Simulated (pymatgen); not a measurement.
# Two forms of Cs₂NaGaF₆ told apart by their powder lines

Cs₂NaGaF₆ is shown here in two structures: trigonal R3̄m with a = 6.345 Å and c = 30.839 Å, and cubic Fm3̄m with a = 8.836 Å; both cells were computed by DFT. Both are simulations from the crystal structure: X-rays of 1 Å, from 2° to 35°, kinematic theory, the atoms at rest. Only the 25 strongest lines are included.

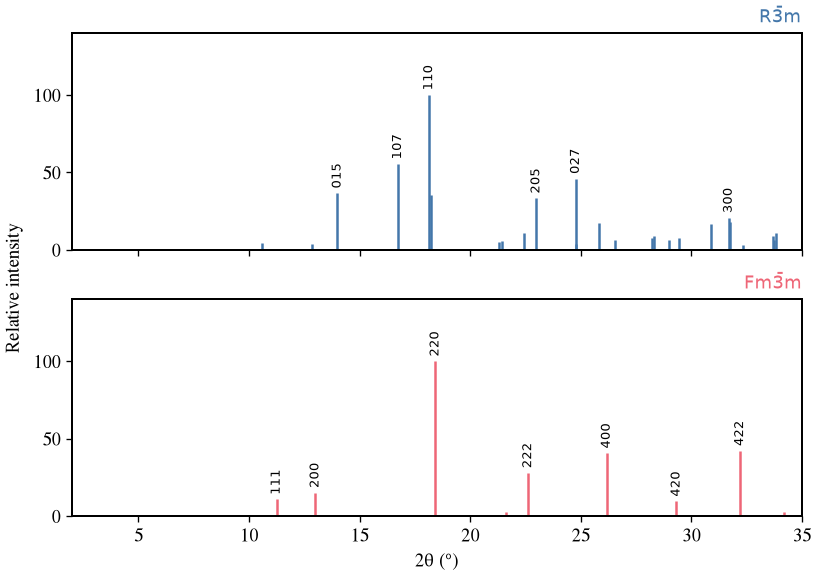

A line at 16.73° (55 %) points to R3̄m: Fm3̄m has none within 0.6° of it. The R3̄m form takes 17.9 Å³ an atom, the Fm3̄m form 17.2 Å³. The simulation doesn't tell which of the two is stable.

Wall times of the underlying runs (pymatgen, X-ray powder pattern, Cs2NaGaF6): 2 runs, 1.3 to 1.5 s each, on 1 thread of Arm Neoverse V2, shared host.
